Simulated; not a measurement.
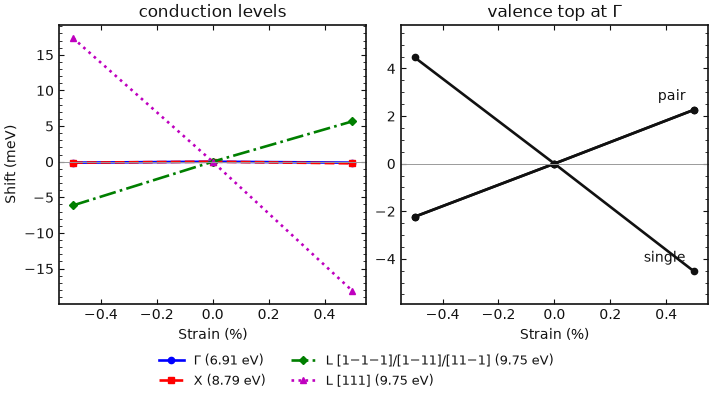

Shifts of the lowest conduction level at the points named, against the centre of the valence top at Γ (unstrained energies in the legend), and the splitting of that top about its centre. Directions are on the cubic axes.

System: rocksalt KF, space group Fm-3m, 2 atoms in the primitive cell, in a cell relaxed beforehand; cubic a = 5.318 Å. Here equal engineering shears of ±0.5 % are applied in xy, yz and zx, and the atoms are carried along without relaxing. Level of theory: r2SCAN, built-in PAW set, no spin polarisation, no spin-orbit coupling, 8×8×8 k mesh, 500 eV cutoff.

Q: How fast does each conduction level move?

A: For each 1 % of strain: 0 meV at Γ, 0 meV at X, +12 meV at L [1−1−1]/[1−11]/[11−1] and −35 meV at L [111].

Q: What shear deformation potential follows for the L levels?

A: For the L levels, with εxy half the engineering shear γ, E[111] − E[others] = (8/3) Ξu εxy = (4/3) Ξu γ. The splitting is −47 meV for γ = 1 %, so Ξu = −3.5 eV.

Q: How does the valence top split?

A: The threefold valence top splits at 14 meV for each 1 % of strain; at positive shear the single level lies below the pair.

The PAW data sets were made with another functional. LDA, GGA and most meta-GGA functionals understate gaps. Spin-orbit coupling, left out here, splits this threefold top even without strain.

Timing: 3 timed runs behind this (inputs of 2 atoms) needed 3.5 to 11 s of wall time each, on one thread of Arm Neoverse V1. Launch command: `dft run input.yaml --threads 1 --pin off --max-ram 3072MiB --backend cpu --events-out ev --progress --plain --runs-dir out`. The hosts were shared, so the times are rough. The program was a development build.
